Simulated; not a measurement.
# Charge state +1 of V_Li in LiTaF6 (R-3), part 2 of 2

Wanted: the geometry of V_Li at charge +1 in LiTaF6 (R-3), and the states that it brings. We take a cell of 64 host atoms with 1 Li taken out.

Plane-wave PAW DFT, PBEsol; relaxation and single points of a defect supercell at fixed charge in a uniform background.

So far: The starting structure; Geometry, PBEsol.

## (3) Single point on the relaxed structure

Level of this step: plane-wave PAW DFT, PBEsol; single point of a charged defect supercell on the structure relaxed with PBEsol.

The relaxed structure is kept and the sampling changed to a 2×2×2 shifted mesh. This run also reports how far each state near the gap is spread, and the spin density at the nuclei.

The sampling is now a 2×2×2 shifted mesh.

Contents of qp1_M2.point/input.yaml:

```yaml
crystal:
  checkpoint: "../qp1_M2.relax_smeared.run"
  host: checkpoint
total_charge: 1
basis:
  ecutwfc: 420
  xc_grid: 2
hamiltonian:
  xc: pbesol
kpoints:
  mp_grid: { grid: [2, 2, 2], shift: [0.5, 0.5, 0.5] }
magnetization:
  spin_polarized: true
  initial_magnetization: 2
  spin_locking: { lock_magnetization: hard }
scf:
  occupations: { method: fermi_dirac, width: 0.01 }
  max_iter: 60
output:
  forces: true
  eigenvalues: true
  charged_corrections:
    epsilon: 2.05
    static_epsilon: 6.02
    defect_position: [0.25, 0.75, 0.75]
  eigenstates: { localisation: true }
  populations: true
  efg: {}
checkpoint:
  read: "../qp1_M2.relax_smeared.run"
  write: "../qp1_M2.point.run"
  compress: false
  write_wavefunctions: false
  write_every: 100000
```

The run is started by

```console
$ dft run input.yaml --threads 4 --pin off --max-ram 7536MiB --backend cpu --events-out ev --progress --plain --runs-dir out
```

Numbers of over 12 decimals in the logs are rounded to 6 here.

Output:

```text
[...]
crystal.checkpoint: the structure is that of <dir>, a `relax` run, at its step 5: its result, under pbesol at a charge of 1 e; 63 atoms read, 0 with a starting moment; crystal.structure_sha256 for this input is
Ta: output.efg is read without spin–orbit coupling, which moves field gradients at and beside such atoms by some per cent and up to a factor of two; PAW files take it under magnetization.noncollinear and magnetization.spin_orbit
[...]
Crystal: 63 atoms, lattice volume = 974.976 Å³
Basis set: ecut = 420 eV, 19063 PW (Γ), exchange–correlation on 150×150×150 points (8 copies of the dense FFT grid, shifted against one another)
Bands: 294, of which v1, the nominal top of the filled ones, is band 230 counted from 1 (229 counted from 0)
Symmetry: 1 space group operations
[...]
k-points: 4 of 8 (time reversal used)
[...]
Stability of the state it starts from, as read at its close in the collinear treatment: not read negative (Ritz values of 1 − χ₀K, real part plus size of imaginary part, from 0.81 to 0.89, by its mixing steps under no symmetry); [...]
Starting moments: Σ|m| = 2 μB on 63 of 63 sites; this step starts from the density that it was given
[...]
iter 1 solved again at ethr=2.18e-5 eV; its pass at ethr=3.10e-3 eV (dr2=1.00e-1 eV) is discarded
[...]
SCF iter  16: F=-118359.022917 eV  HF=-118359.022917 eV  |F-HF|=1.47e-9  |Δ(HF+E_count)|=   1.27e-9  Δρ=5.39e-7 (↑2.32e-7 ↓5.39e-7)  dr2=4.64e-9  dr2_m=5.90e-10  M=2.000 μB ∫|m|=2.270 μB  ethr=6.26e-12  ⟨swp⟩=2.0  Hψ=3788  notcnv=0
SCF 1 converged in 16 iterations: F = -118359.022917 eV  dr2 = 4.64e-9
[...]
SCF converged after 16 iterations
[...]
Magnetization: 2.0000 μB (231.0000 up, 229.0000 down)
Absolute magnetization: 2.2703 μB (∫|ρ↑−ρ↓|, with the PAW one-centre terms)
[...]
Per-site moments (μB) at R_I (Å): [(-0.00027421, 0.835180), (-0.00551519, 0.773271), (0.038633, 0.788132), [... 60 left out ...]
Free energy (F): -118359.022917 eV
[...]
Internal energy: -118359.009906 eV  (E = F + TS)
E sigma→0 (E₀):  -118359.016411 eV
Entropy (-TS):   -0.013011 eV (-0.207 meV/atom)
Fermi energy:    -1.180211 (↑ 1.987844, ↓ -1.180211) eV
[...]
--- Forces (eV/Å), atoms counted from 1 ---
  atom   1  Li     0.00009096     0.00064159    -0.00029312
  atom   2  Ta    -0.00074064     0.00171653    -0.01076611
  [... 7 atoms left out ...]
  atom  10  Ta    -0.00143708     0.00052287     0.01167106
  [... 7 atoms left out ...]
  atom  18  Ta     0.00092089    -0.00092271     0.01084690
  [... 7 atoms left out ...]
  atom  26  F      0.01691165    -0.00936683     0.01821977
  atom  27  F     -0.01667023    -0.01030937     0.01763528
  atom  28  F     -0.00042228     0.01878292     0.01754473
  atom  29  F     -0.01637433     0.00899461    -0.01785617
  atom  30  F      0.01636737     0.01006237    -0.01760657
  atom  31  F      0.00002436    -0.01886520    -0.01738736
  [... 17 atoms left out ...]
  atom  49  Ta     0.00020513    -0.00009106    -0.01118016
  [... 14 atoms left out ...]
  max |Σ_I F_I| component: 2.20e-5 eV/Å
--- PAW observables at the nuclei: V_zz in 10²¹ V/m², potentials from the cell's mean, atoms counted from 1 ---
  [... 2 lines on atoms farther from the defect left out ...]
  atom   2  Ta V_zz =    -5.454309   η = 0.0278   by run symmetry: allowed
            electrostatic potential = -14477.913583 V   contact ρ = 8144226.140396 e/Å³   contact ρ_s (e/Å³): all electrons -0.303928, valence -0.309709
  [... 14 lines on atoms farther from the defect left out ...]
  atom  10  Ta V_zz =    -5.461491   η = 0.0284   by run symmetry: allowed
[...]
atom  18  Ta V_zz =    -5.464017   η = 0.0257   by run symmetry: allowed
[...]
atom  26  F  V_zz =    +0.386720   η = 0.1347   by run symmetry: allowed
[...]
atom  27  F  V_zz =    +0.393081   η = 0.1433   by run symmetry: allowed
[...]
atom  28  F  V_zz =    +0.391201   η = 0.1353   by run symmetry: allowed
[...]
atom  29  F  V_zz =    +0.387846   η = 0.1329   by run symmetry: allowed
[...]
atom  30  F  V_zz =    +0.391005   η = 0.1447   by run symmetry: allowed
[...]
atom  31  F  V_zz =    +0.393178   η = 0.1358   by run symmetry: allowed
[...]
atom  49  Ta V_zz =    -5.456801   η = 0.0282   by run symmetry: allowed
[...]
--- Charged-cell corrections in eV (Makov–Payne, q = +1.000 e, ε = 2.050 of the electrons, 6.020 with the ions) ---
[...]
E_corr1          = +1.023001  (monopole, q²α_M/2εL)
  F Makov-Payne    = n/a  (the rows are of the electrons' constant alone; dft place-levels tells what screens the charge)
[...]
--- Band table (eV; the first three rows and the last of 8) ---
[...]
[... further k-points left out ...]
--- Löwdin populations: 63 sites ---
  site symbol       q [e]    m [muB]
     0     Li      2.2385    -0.0006
     1     Ta     10.9072    -0.0194
  [... 7 atoms left out ...]
     9     Ta     10.9072    -0.0194
  [... 7 atoms left out ...]
    17     Ta     10.9072    -0.0194
  [... 7 atoms left out ...]
    25      F      7.3169     0.0930
    26      F      7.3170     0.0926
    27      F      7.3170     0.0926
    28      F      7.3169     0.0929
    29      F      7.3170     0.0926
    30      F      7.3170     0.0925
  [... 17 atoms left out ...]
    48     Ta     10.9072    -0.0194
  [... 14 atoms left out ...]
  spilling = 0.003739 (of n_electrons = 460.000000)
```

Run time: 4 min. Hardware: 4 threads of Arm Neoverse V1, shared host; peak memory 5.4 GiB.

Reading the cycles: dr2 is the Hartree energy of the density residual (eV), the measure of convergence; HF is the Harris–Foulkes estimate of the energy, which meets the free energy F at convergence.

Under PBEsol at a 2×2×2 shifted mesh the largest force component on this structure is 0.02 eV/Å.

From eigenstates.tsv, first k-point; energies on the run's zero. The participation number counts the atoms that a state is spread over, of 63; bands count from 0.

| spin | band | energy (eV) | occupation | participation | largest share on | share |
| --- | --- | --- | --- | --- | --- | --- |
| down | 222 | -1.284 | 1.00 | 26.5 | F27 | 0.09 |
| down | 223 | -1.283 | 1.00 | 26.3 | F26 | 0.08 |
| down | 224 | -1.253 | 1.00 | 35.9 | F26 | 0.05 |
| down | 225 | -1.194 | 0.80 | 23.7 | F7 | 0.07 |
| down | 226 | -1.194 | 0.80 | 23.8 | F53 | 0.07 |
| down | 227 | -1.190 | 0.72 | 29.8 | F11 | 0.05 |
| down | 228 | -1.115 | 0.00 | 24.1 | F27 | 0.07 |
| down | 229 | -1.115 | 0.00 | 24.6 | F26 | 0.08 |
| down | 230 | -1.110 | 0.00 | 30.7 | F26 | 0.05 |
| down | 231 | 5.212 | 0.00 | 18.1 | Ta33 | 0.11 |
| down | 232 | 5.221 | 0.00 | 14.4 | Ta41 | 0.12 |
| up | 225 | -1.258 | 1.00 | 25.8 | F27 | 0.07 |
| up | 226 | -1.258 | 1.00 | 25.8 | F26 | 0.06 |
| up | 227 | -1.256 | 1.00 | 36.4 | F26 | 0.04 |
| up | 228 | -1.241 | 1.00 | 23.6 | F4 | 0.07 |
| up | 229 | -1.241 | 1.00 | 23.6 | F44 | 0.07 |
| up | 230 | -1.235 | 1.00 | 33.5 | F21 | 0.04 |
| up | 231 | 5.209 | 0.00 | 18.1 | Ta33 | 0.11 |
| up | 232 | 5.218 | 0.00 | 14.5 | Ta41 | 0.12 |
| up | 233 | 5.218 | 0.00 | 14.3 | Ta33 | 0.12 |
| up | 234 | 5.227 | 0.00 | 15.7 | Ta2 | 0.10 |
| up | 235 | 5.276 | 0.00 | 14.9 | Ta49 | 0.10 |

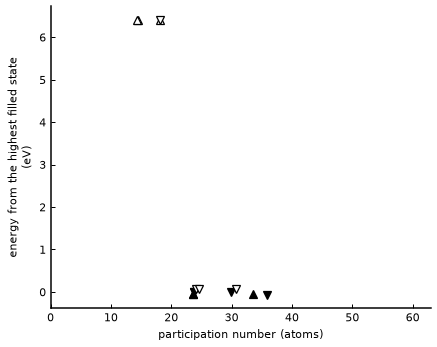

States next to the filling edge at the first k-point: energy against spread. Filled marks are occupied, open marks empty; triangles up and down are the spins.

Löwdin populations of the atoms near the centre, and their excess over far atoms of the same element, which can also hold differences between inequivalent host sites (the log counts sites from 0):

| atom | distance from the centre (Å) | electrons | excess |
| --- | --- | --- | --- |
| F31 | 2.05 | 7.317 | -0.102 |
| F27 | 2.05 | 7.317 | -0.102 |
| F26 | 2.05 | 7.317 | -0.102 |
| F29 | 2.05 | 7.317 | -0.102 |
| F30 | 2.06 | 7.317 | -0.102 |
| F28 | 2.06 | 7.317 | -0.102 |
| Ta18 | 3.92 | 10.907 | 0.001 |
| Ta2 | 3.92 | 10.907 | 0.001 |

The largest moments in the atoms' spheres: F26 0.08, F29 0.08, F28 0.08, F30 0.08, F27 0.08, F31 0.08 μB.

Isotropic hyperfine couplings from the contact spin densities (Fermi contact term with core polarisation, no dipolar part), the largest:

| atom | isotope | distance from the centre (Å) | contact spin density (e/Å³) | A (MHz) |
| --- | --- | --- | --- | --- |
| Ta10 | 181Ta | 3.93 | -0.304 | -12.2 |
| Ta49 | 181Ta | 3.93 | -0.304 | -12.2 |
| Ta57 | 181Ta | 3.93 | -0.304 | -12.2 |
| Ta41 | 181Ta | 3.93 | -0.304 | -12.2 |
| Ta18 | 181Ta | 3.92 | -0.304 | -12.2 |
| Ta2 | 181Ta | 3.92 | -0.304 | -12.2 |
| Ta33 | 181Ta | 6.81 | -0.110 | -4.4 |
| Ta25 | 181Ta | 6.81 | -0.110 | -4.4 |
| F26 | 19F | 2.05 | 0.00972 | 3.0 |
| F29 | 19F | 2.05 | 0.00970 | 3.0 |

From the caveats of place-levels on the PBEsol run of this state at a 2×2×2 shifted mesh, each cut to its opening words:

- charge +1 (2 μB): it parts from the run at its places by a charge that spreads by about 4.4 Å along one vector (1.6 Å or more is wide), by its potential at epsilon 2.05, taken [...]
- charge +1 (2 μB): a band-filling correction moves a carrier to the host's band edge, which changes its energy by -0.218 eV

## (4) What came out

```
charge                                                                 : +1
total moment                                                           : 2.00 μB, locked in the input
energy gained in the first finished relaxation of this state as set up : 0.94 eV, from the randomly displaced start
largest displacement from the ideal sites                              : 0.04 Å
atoms nearest to the centre                                            : F 2.05, F 2.05, F 2.05, F 2.05, F 2.06, F 2.06 Å
states at the filling edge                                             : filled in part
largest moment in an atom's sphere                                     : 0.08 μB on F26; 5 others come within a tenth of that
```

**Reading.** At charge +1 the cell relaxes by 0.94 eV from its start (a figure that depends in part on that start) in its first finished relaxation; after the last one (PBEsol) atoms stand up to 0.04 Å from the ideal sites. place-levels (PBEsol) holds charge +1 at 2 μB (lowest) and 0 μB (0.03 eV over the lowest), and puts (+1/0) at 0.00 eV (with band filling) above the valence top, with a gap of 6.35 eV. The energy fell by 0.939 eV from the randomly displaced start; against the sites as typed, F6 ends farthest off, by 0.04 Å, once the mean shift is taken out. Against a neutral run at the same places, place-levels reads the difference in charge as wide (4.39 Å where it is widest against the cell, wide from 1.57 Å); the carrier so read can be that of either run. Under PBEsol at a 2×2×2 shifted mesh, some levels at the filling edge are filled in part, under a smearing of 0.01 eV. Under PBEsol at a 2×2×2 shifted mesh, the place-levels run that reads this state adds a band-filling term of -0.22 eV, which it does where it finds carriers beyond a band edge of the host. Under PBEsol the spin or a carrier reads as spread out; as far as it is, those hyperfine couplings shrink as the cell grows and aren't those of a centre alone. Fixed occupations did not converge here, and a width of 0.01 eV did. Keep in mind: PBEsol makes the gap too small and tends to spread out bound carriers; spin–orbit coupling, which can matter with heavy atoms, is left out.

[Logs are printed without paths, hosts, clocks, repeated set-up lines and the standing remarks that a program may print on its own settings, such as how far it seeks lower states.]

[Hosts, paths, dates, database ids (printed as entryN), source tags and the programs' standing remarks are cut or masked in the printed files.]

[A defect's name tells the site on which it was built; relaxed atoms can leave that site.]

[For some hosts the program warned that the k-mesh of the response run may be too coarse for force constants and the static dielectric constant; such warnings are not shown here.]
